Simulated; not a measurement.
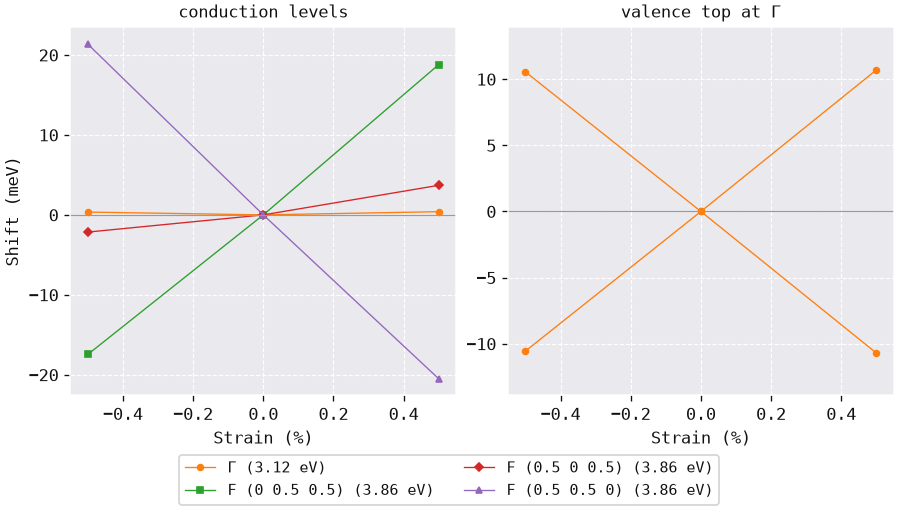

Shifts of the lowest conduction level at the points named, against the centre of the valence top at Γ (unstrained energies in the legend), and the splitting of that top about its centre.

System: Mg2NCl, space group R-3m, 4 atoms in the primitive cell, in a cell relaxed beforehand; a = 3.293 Å, c = 17.814 Å (hexagonal axes). Here equal engineering shears of ±0.5 % are applied in xy, yz and zx, and the atoms are carried along without relaxing. r2SCAN, built-in PAW set, no spin polarisation, no spin-orbit coupling, 8×8×8 k mesh, 500 eV cutoff.

How fast does each conduction level move?

For each 1 % of strain: 0 meV at Γ, +36 meV at F (0 0.5 0.5), +6 meV at F (0.5 0 0.5) and −42 meV at F (0.5 0.5 0).

How does the valence top split?

The twofold valence top splits at 42 meV for each 1 % of strain.

The PAW data sets were made with another functional. LDA, GGA and most meta-GGA functionals understate gaps. The cell comes from a database of computed structures, and whether it is the stable form of this composition wasn't checked. Spin-orbit coupling, left out here, splits this twofold top even without strain.

Cost: 3 timed runs behind this (inputs of 4 atoms) needed 7.2 to 72 s of wall time each, on 2 threads of Arm Neoverse V1. Launch command: `dft run input.yaml --threads 2 --pin off --max-ram 6144MiB --backend cpu --events-out ev --progress --plain --runs-dir out`. The hosts were shared, so the times are rough. The program was a development build.
